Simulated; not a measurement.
# Bands of CsCl along high-symmetry lines

CsCl, cubic, space group Pm3̄m (No. 221); a = 4.065 Å. The bands below were computed with PBEsol (a plane-wave cutoff of 420 eV and 6 × 6 × 6 k-points). Dots are the computed points. Zero is the top of the valence band.

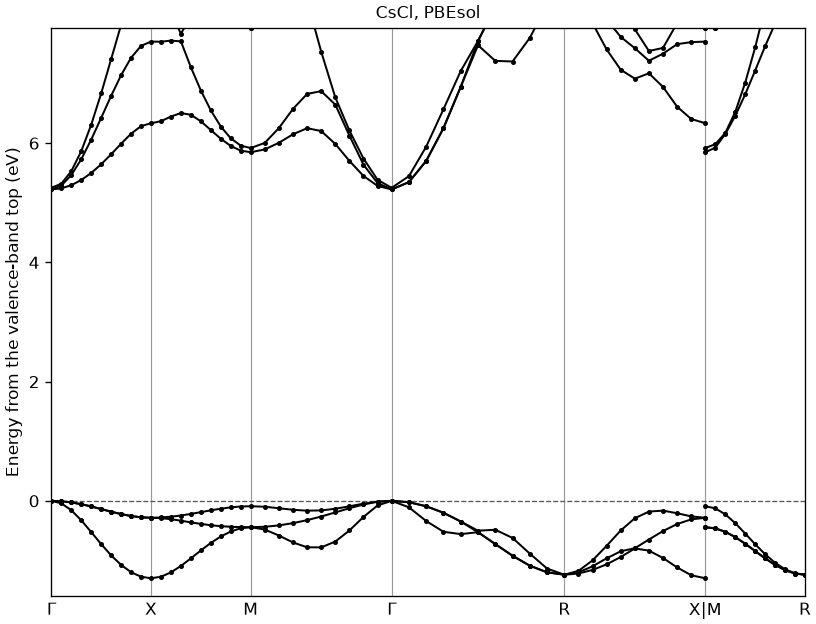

Both band edges lie at Γ on this path. The gap is 5.22 eV and direct on this path, to within 0.01 eV. The top valence bands (3 of them) reach down to −1.3 eV. PBEsol as a rule gives too small a gap, so the measured one is probably larger. The run leaves out spin–orbit coupling, which splits some of these bands by up to a few tenths of an eV.

| point | highest filled (eV) | lowest empty (eV) | difference (eV) |
| --- | --- | --- | --- |
| Γ | 0.00 | 5.22 | 5.22 |
| X | −0.28 | 6.33 | 6.62 |
| M | −0.09 | 5.85 | 5.94 |
| R | −1.24 | 8.61 | 9.85 |

Some of these levels lie outside the frame of the plot.

Measured cost: 5.3 s on 4 threads of Arm Neoverse V2, shared host (SCF, optical response and bands, PBEsol, CsCl, 2 atoms, k-mesh 6×6×6, cutoff 420 eV, dense mesh 8×8×8).
